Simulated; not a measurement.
## ZrS: single-point calculation

System: ZrS (slab, 8 atoms in the cell).
Method: DFT PBE, scalar-relativistic, plane waves, PAW, no spin polarisation.

The structure derives from an entry of the Crystallography Open Database. It belongs to a series of runs on one base structure; here: the film alone at its places in the stack. Figures and captions count atoms from 1; the log counts them from 0 in places.

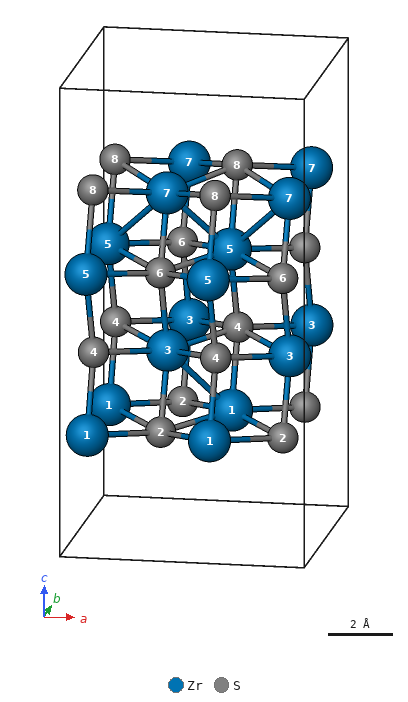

The structure (ball-and-stick view of the 2 × 2 repeat of the cell, with the vacuum cut short, seen slightly off an axis; atoms are numbered from 1 in the order of the input). An atom can appear more than once, as a periodic image.

Input file
```yaml
crystal:
  lattice:
    - [3.8926748905, 0.0, 0.0]
    - [0.0, 3.8926748905, 0.0]
    - [0.0, 0.0, 31.9528502068]
  atoms:
    - { symbol: Zr, position: [0.2077060662, 0.1010878111, 0.532457164] }
    - { symbol: S, position: [0.7128296388, 0.622955112, 0.5222179632] }
    - { symbol: Zr, position: [0.7506629575, 0.7288578871, 0.6021749084] }
    - { symbol: S, position: [0.2412355428, 0.1994814093, 0.6136268872] }
    - { symbol: Zr, position: [0.1997131115, 0.0881757598, 0.6958906053] }
    - { symbol: S, position: [0.7131665711, 0.6111788384, 0.6841004509] }
    - { symbol: Zr, position: [0.7461658304, 0.7386530987, 0.7612531237] }
    - { symbol: S, position: [0.2346730699, 0.2061577777, 0.7778126635] }
basis:
  ecutwfc: 420
kpoints:
  mp_grid: { grid: [9, 9, 1] }
hamiltonian:
  xc: pbe
scf:
  occupations: { method: gaussian, width: 0.1 }
output:
  forces: true
  stress: true
  eigenvalues: true
  write_density: true
  write_potential: true
  elf: true
  volumetric_format: npy
efield:
  axis: 3
  dipole_correction: true
  ramp_width: 0.04
```

Machine: 4 threads of Intel Xeon (Granite Rapids), 192 GiB of memory available, shared host.

Command:
```bash
dft run input.yaml --threads 4 --pin off --max-ram 10240MiB --backend cpu --events-out ev --progress --plain --runs-dir out
```

The program's output
```
Engine: dft, x86_64-unknown-linux-gnu
Pseudopotentials: kind: paw
Pseudopotential: Zr, paw, valence charge 12, recommended cutoff 420 eV (normal), Zr.paw
Pseudopotential: S, paw, valence charge 6, recommended cutoff 420 eV (normal), S.paw
Functional definition: PBE
  parameter kappa = 0.804
  parameter beta = 0.06672455060314922
  exchange = pbe_x(kappa = kappa, mu = beta*pi^2/3)
  correlation = pbe_c(beta = beta)
Crystal: 8 atoms, lattice volume = 484.179 Å³
Basis set: ecut = 420 eV, 9563 PW (Γ), exchange–correlation on 54×54×432 points (8 copies of the dense FFT grid, shifted against one another)
Bands: 44, of which v1, the nominal top of the filled ones, is band 36 counted from 1 (35 counted from 0)
Symmetry: 1 space group operations
Space group: P1 (ITA 1), of the structure as read, at distance tolerance 7.9e-5 Å
k-points: 41 of 81 (time reversal used)
Non-local potential: Zr, projectors of the file, l = 0: 3, l = 1: 2, l = 2: 2, l = 3: 2
Non-local potential: S, projectors of the file, l = 0: 2, l = 1: 2, l = 2: 2
PAW form: soft (Blöchl's): semilocal exchange-correlation on the pseudo side does not see the compensation charge
PAW one-centre angular grid: Zr, 590 points (default); XC on 64 Gauss nodes
PAW one-centre angular grid: S, 110 points (default); XC on 64 Gauss nodes
Initial density: superposition of atomic densities (neutral atoms: chi_scale 0, normalization atom), corrected by the library's trained network
Initial wavefunctions: pseudopotential atomic-orbital guess
Functional: x = pbe(κ = 0.804, μ = 0.2195149727645171), c = pbe(β = 0.06672455060314922)
SCF iter   1: F=—  HF=-20353.393356 eV  |F-HF|=—  |Δ(HF+E_count)|=         —  Δρ=3.78e-3  dr2=8.05e-1  ethr=1.77e-3  p=-0.010 e·Å  D=-3.58e-3 V/Å  ΔV_dip=0.11 eV  dr2_dipole=1.62e-1  V_vac-E_F(+/−)=3.46/3.34 eV  ⟨swp⟩=8.7  Hψ=8763  notcnv=0
efield: sawtooth ramp at fractional position 0.1300 (placed from the atoms, in the widest stretch of the axis that holds none; the zero of the levels goes with the place), width 0.0400; the density the first Hamiltonian is built on has a dipole p = -0.010 e·Å; the dipole correction subtracts the counter field D = -3.58e-3 V/Å, which shifts the + side's vacuum level by +0.11 eV against the − side's; the planar-averaged density in the ramp window peaks in size at 9.8e-7 e/Å³
preconditioner: auto → LDOS  [metal: Δε(μ)=0.017 eV  Ē_g=7.028 eV  σ=0.100 eV  W_gap=0.09  n_scr=64 (ndim 8)  ℏωp=10.7 eV  f_vac=0.629  D(μ)=4.07/eV (n_scr^D=12)  β→1.0]
SCF iter   2: F=—  HF=-20353.374541 eV  |F-HF|=—  |Δ(HF+E_count)|=   1.88e-2  Δρ=2.04e-3  dr2=2.31e-1  ethr=1.12e-3  p=-0.046 e·Å  D=-1.71e-2 V/Å  ΔV_dip=0.55 eV  dr2_dipole=4.49e-2  V_vac-E_F(+/−)=3.24/2.70 eV  ⟨swp⟩=2.9  Hψ=2413  notcnv=0  defer=87
SCF iter   3: F=—  HF=-20353.366187 eV  |F-HF|=—  |Δ(HF+E_count)|=   8.35e-3  Δρ=4.12e-4  dr2=3.18e-3  ethr=3.21e-4  p=-0.033 e·Å  D=-1.22e-2 V/Å  ΔV_dip=0.39 eV  dr2_dipole=5.88e-4  V_vac-E_F(+/−)=3.26/2.87 eV  ⟨swp⟩=2.0  Hψ=1824  notcnv=0  defer=88
SCF iter   4: F=—  HF=-20353.366503 eV  |F-HF|=—  |Δ(HF+E_count)|=   3.16e-4  Δρ=1.15e-4  dr2=9.34e-5  ethr=4.42e-6  p=-0.035 e·Å  D=-1.30e-2 V/Å  ΔV_dip=0.42 eV  dr2_dipole=3.77e-7  V_vac-E_F(+/−)=3.25/2.84 eV  ⟨swp⟩=2.0  Hψ=2291  notcnv=0  defer=88
SCF iter   5: F=—  HF=-20353.366088 eV  |F-HF|=—  |Δ(HF+E_count)|=   4.15e-4  Δρ=3.22e-5  dr2=9.09e-6  ethr=1.30e-7  p=-0.035 e·Å  D=-1.31e-2 V/Å  ΔV_dip=0.42 eV  dr2_dipole=9.21e-7  V_vac-E_F(+/−)=3.25/2.83 eV  ⟨swp⟩=2.5  Hψ=3113  notcnv=0  defer=63
SCF iter   6: F=—  HF=-20353.366091 eV  |F-HF|=—  |Δ(HF+E_count)|=   3.16e-6  Δρ=1.18e-5  dr2=1.62e-6  ethr=1.26e-8  p=-0.035 e·Å  D=-1.31e-2 V/Å  ΔV_dip=0.42 eV  dr2_dipole=1.41e-8  V_vac-E_F(+/−)=3.25/2.83 eV  ⟨swp⟩=2.0  Hψ=2766  notcnv=0  defer=63
SCF iter   7: F=-20353.366092 eV  HF=-20353.366091 eV  |F-HF|=1.01e-7  |Δ(HF+E_count)|=   3.85e-7  Δρ=3.51e-6  dr2=6.82e-8  ethr=1.39e-10  p=-0.035 e·Å  D=-1.31e-2 V/Å  ΔV_dip=0.42 eV  dr2_dipole=1.02e-9  V_vac-E_F(+/−)=3.25/2.83 eV  ⟨swp⟩=19.9  Hψ=17050  notcnv=0
SCF 1 converged in 7 iterations: F = -20353.366092 eV  dr2 = 6.82e-8
  greatest PAW one-centre occupation: 0.996 electrons in one spin orbital (limit 2), on the Zr atom at site 6 (counted from 0), in its partial waves of l = 0
```

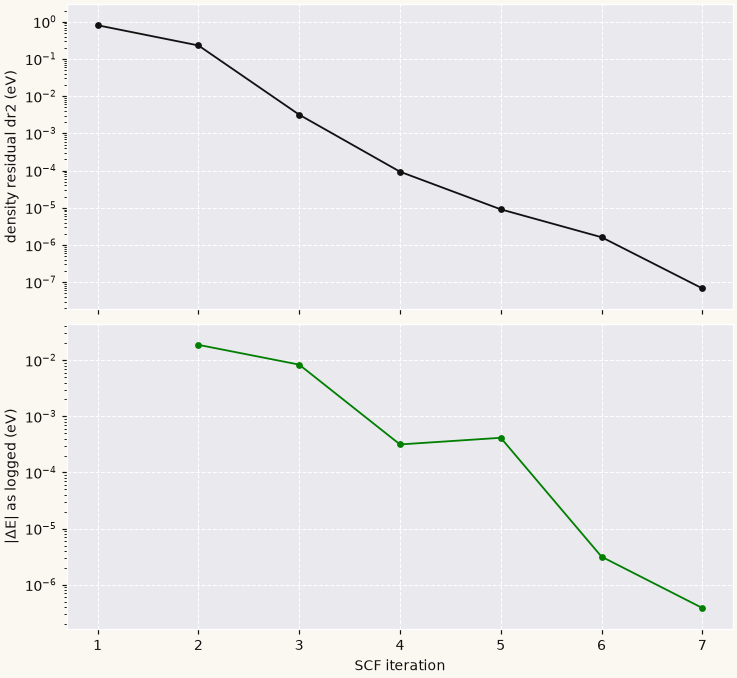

Convergence of the self-consistent field: density residual dr2 and size of the energy change against the SCF iteration. The residual falls at every step.

```
WARN: The input density's exchange-correlation potential varies sharply where the density is thin. Do not read a vacuum level from v_tot or v_xc, or from such a field of the output density. On a cell that repeats whose density bears no net charge and no dipole along the vacuum's axis use v_es (v_loc + v_h of the components); under efield.dipole_correction with no amplitude use v_es + v_field, which holds any external_charges[].barrier, or the levels of the report's work_function block, which leave it out; under a non-zero efield.amplitude the vacuum is tilted and has no level; on a cell that repeats and bears such a dipole with no correction it is tilted too, and efield.dipole_correction with no amplitude gives each side of its ramp a level where efield: is served; in a cell that repeats whose density bears a net charge (total_charge, or a fill off its count) it is curved and has none; of a slab under crystal.periodic whose density bears no net charge use v_es, which has a level on each side, short of where the two are joined; of another it falls or rises all the way out and has none; of a slab beside external_charges read slab_vacuum_level instead, which it has where they leave it neutral. The grid or the basis barely resolves most such structure, and the values can differ between equally converged runs; as a rule a tighter scf.convergence.dr2_threshold does not remove it. Where the density itself ripples (under the LDA too) a higher basis.ecutwfc lessens it. The files hold the spikes' plane waves up to the density's cutoff. Files: v_tot and the like, and their columns of v_z.tsv (output.write_potential); v_xc and the like, and their columns of v_comp_z.tsv (output.write_potential_components); where files of the output density stand in their place, no point of their own thin density is over the threshold below, and this is of outcome.potential() and, of a run that writes arrays (npy), the arrays of these names. Measured: with its Gaussian average of σ = 0.25 Å subtracted twice, the exchange-correlation potential is over 0.1 eV at 96 of the grid points where the equally averaged density (valence and model cores) is under 1e-3 e/Å³, and 0.129 eV at the most among them, at an averaged density of 6.5e-9 e/Å³. See output.write_potential in the manual, Limitations
SCF converged after 7 iterations
Free energy (F): -20353.366092 eV
Harris-Foulkes:  -20353.366091 eV  (|F-HF|=1.01e-7)
Internal energy: -20353.344812 eV  (E = F + TS)
E sigma→0 (E₀):  -20353.355452 eV
Entropy (-TS):   -0.021279 eV (-2.660 meV/atom)
Fermi energy:    2.170313 eV
Dipole field:    D = -0.013077 V/Å  (p = -0.034992 e·Å, saw-weighted, corrected)
Work function:   Φ+ = 3.2523 eV   Φ− = 2.8344 eV
Levels:          The Fermi level and band energies are counted from a zero that moves with the ramp; work functions are not
--- Per-component energies (eV) ---
  E_band       = -1148.922432
  E_kinetic    = 1754.586867
  E_local      = -80543.960927  (includes V_loc(G=0)·N_el)
  E_nonlocal   = 432.756579
  E_hartree    = 39330.483231
  E_xc         = -1033.943863
  E_vxc        = -1112.319987  (∫ρ·V_xc dr)
  E_paw        = -14217.274403  (= ΣΔE_a)
  E_vpaw       = -340.911244  (= ΣTr[D̂ρ^β])
  E_aug_tail   = 0.000105  (compensation charges beyond the density's cutoff)
  E_efield     = 0.000229  (sawtooth field / dipole correction)
  E_vefield    = -0.046863  (∫n·V_field dr)
  E_ewald      = 33924.007369
  E_smearing   = -0.021279  (= −TS)
  E_closure    = 0.000000  (closes the sum)
  Σ components = -20353.366092   (vs F -20353.366092, Δ=0.00e0)
--- Forces (eV/Å), atoms counted from 1 ---
  atom   1  Zr    -0.12511009    -0.18966146     1.36000548
  atom   2  S      0.01859006    -0.02438673    -0.62439508
  atom   3  Zr     0.03944242     0.13301861    -0.27589061
  atom   4  S      0.06088015     0.09788733    -0.51202659
  atom   5  Zr     0.03000375     0.01489869     0.12663661
  atom   6  S     -0.03157282    -0.03873805    -0.03270291
  atom   7  Zr     0.00398788     0.00347737    -0.05405843
  atom   8  S      0.00377628     0.00352092     0.01241761
  max |Σ_I F_I| component: 1.67e-5 eV/Å
--- Stress (GPa, compression-positive) ---
       -5.745027       0.495908       0.099950
        0.495908      -4.823247       0.165803
        0.099950       0.165803      -0.507393
  P = ⅓ Tr σ = -3.6919 GPa (-36.919 kbar)
--- Band table (eV; the first three rows and the last of 41) ---
  k-point 0: bands = ["-47.8820", "-47.6743", "-47.6138", "-47.4756", "-25.9641", "-25.9137", "-25.8864", "-25.8137", "-25.7318", "-25.7169", "-25.6936", "-25.6546", "-25.5810", "-25.5518", "-25.4958", "-25.3467", "-12.7586", "-12.1160", "-11.9394", "-11.7413", "-3.8570", "-3.0076", "-2.4333", "-2.2998", "-2.2303", "-1.8596", "-1.5376", "-1.4676", "-1.3643", "-1.2821", "-1.2632", "-1.2239", "-0.3087", "0.0168", "0.9578", "1.2551", "1.3920", "1.9373", "2.1693", "2.3129", "2.4712", "2.6038", "2.7930", "2.9170"]
  k-point 1: bands = ["-47.8815", "-47.6736", "-47.6134", "-47.4753", "-25.9652", "-25.9259", "-25.8854", "-25.8167", "-25.7466", "-25.7142", "-25.7001", "-25.6533", "-25.5852", "-25.5518", "-25.4952", "-25.3469", "-12.6889", "-12.0577", "-11.8964", "-11.6948", "-3.8540", "-3.2602", "-2.5047", "-2.4252", "-2.3947", "-2.0057", "-1.8544", "-1.7480", "-1.6833", "-1.6082", "-1.5294", "-1.3759", "0.0639", "0.3758", "1.2327", "1.4208", "1.4635", "2.0683", "2.3269", "2.5237", "2.6441", "2.7331", "2.9483", "3.2138"]
  k-point 2: bands = ["-47.8801", "-47.6720", "-47.6124", "-47.4745", "-25.9696", "-25.9573", "-25.8807", "-25.8263", "-25.7809", "-25.7170", "-25.7071", "-25.6510", "-25.5957", "-25.5508", "-25.4942", "-25.3473", "-12.4998", "-11.9112", "-11.7858", "-11.5709", "-3.9437", "-3.8042", "-3.0123", "-2.8435", "-2.6583", "-2.6137", "-2.3105", "-2.1702", "-2.1413", "-1.9708", "-1.7607", "-1.6578", "0.8277", "1.0779", "1.5341", "1.6724", "1.8693", "2.2822", "2.5934", "2.8209", "2.9481", "3.2922", "3.3645", "3.6639"]
  k-point 40: bands = ["-47.8763", "-47.6655", "-47.6106", "-47.4755", "-26.0026", "-25.9820", "-25.9044", "-25.8593", "-25.8346", "-25.7245", "-25.7141", "-25.6696", "-25.5806", "-25.5623", "-25.4950", "-25.3507", "-11.9893", "-11.8130", "-11.5351", "-11.3165", "-4.5658", "-4.4820", "-3.9922", "-3.7756", "-2.9424", "-2.8813", "-2.8071", "-2.6779", "-2.4272", "-2.2473", "-2.0918", "-1.7894", "1.2988", "1.8175", "1.9650", "2.3846", "3.0178", "3.1040", "3.1627", "3.2907", "3.6341", "3.6927", "3.7679", "3.9746"]
```

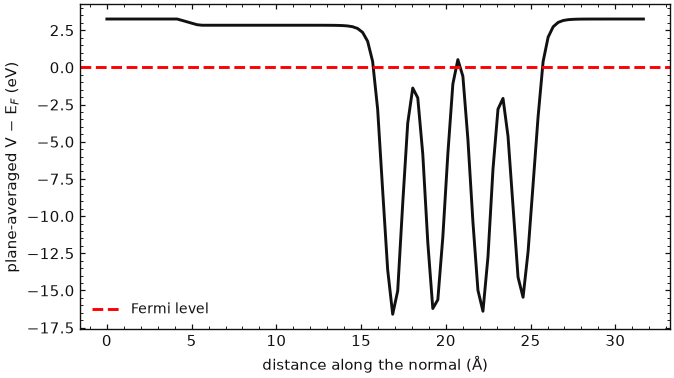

Plane average of the electrostatic potential energy of an electron across the cell, from the Fermi level. The vacuum level lies 3.25 eV above the Fermi level on the upper side and 2.83 eV on the lower.

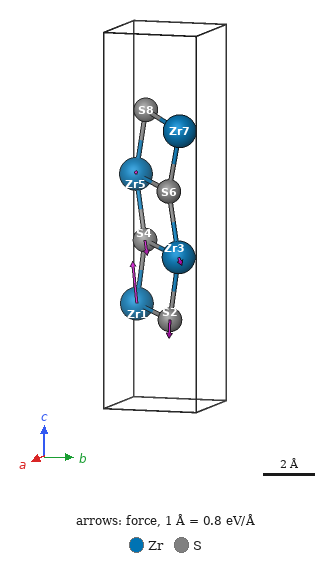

Forces on the atoms as pink arrows (ball-and-stick view of the cell of the calculation, with the vacuum cut short, seen slightly off an axis; atoms are numbered from 1 in the order of the input); the smallest are left out. The largest act on Zr1 (1.38 eV/Å); S2 (0.63 eV/Å); S4 (0.52 eV/Å). The geometry is not a stationary point of this energy.

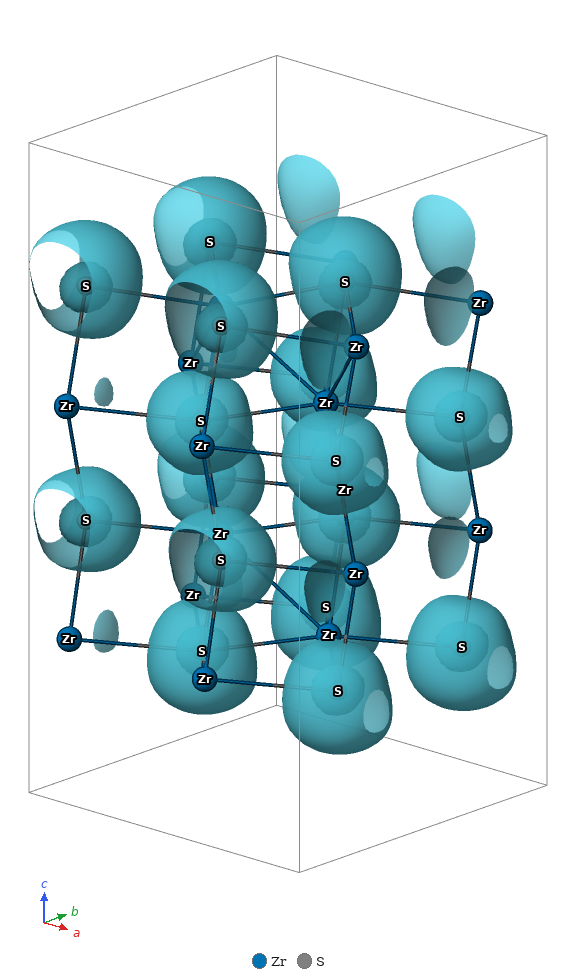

Isosurface of the electron localisation function at 0.7 (cyan), seen at an oblique angle. Only the valence region is drawn (cores and ρ < 0.01 e/Å³ removed). Sticks mark near contacts. Values along the shortest contacts: Zr–S (2.52 Å): the ELF is about 0.30 at the midpoint; no shared pair; the contact is polar. Zr–Zr (3.05 Å): the ELF is about 0.40 at the midpoint (no localised pair between them). In a PAW calculation such maps are meaningful between the atoms, not at the nuclei.

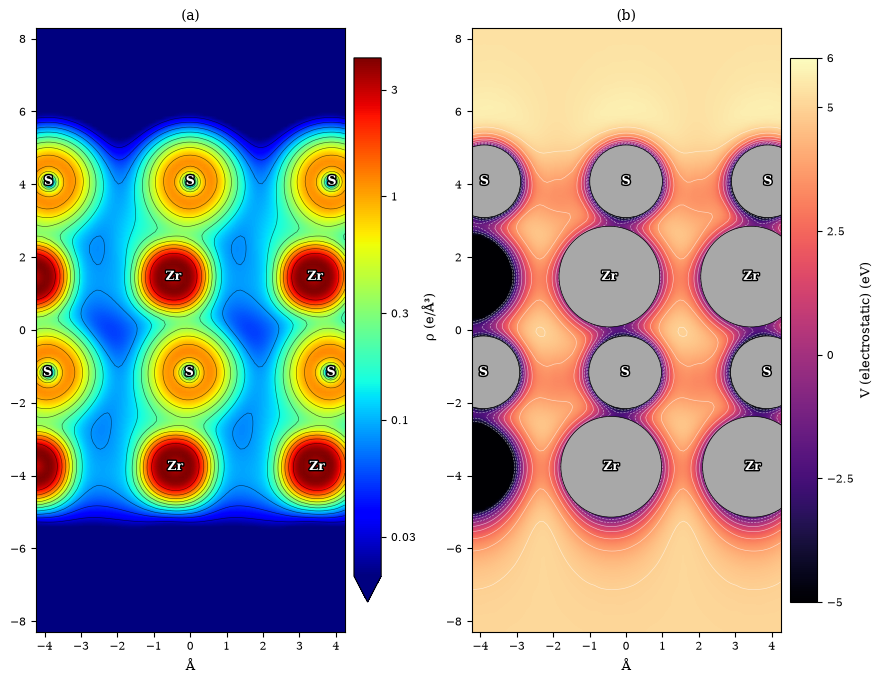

(a) valence pseudo-density; (b) electrostatic potential (local pseudopotential plus Hartree) felt by an electron on the (100) plane of the calculation cell, a cut from vacuum to vacuum. Grey discs, where drawn, cover atomic cores. Atoms in the plane: Zr and S. Zr–S (2.66 Å): ρ at the midpoint is about 0.33 e/Å³. The density dies away to nearly zero in the vacuum.

Results in brief

```tsv
quantity	value
outcome	converged
electrons treated	72
free energy	−20353.3661 eV
work function, top face	3.25 eV
work function, bottom face	2.83 eV
Fermi energy	2.170 eV
gap on the k-point mesh	none (metallic)
work function (upper face)	3.25 eV
largest force (length of the vector)	1.379 eV/Å
wall time	15 s (CPU time 60 s)
peak memory	1.2 GiB
```

Notes

The program warns: the exchange-correlation potential is rough where the density is thin.
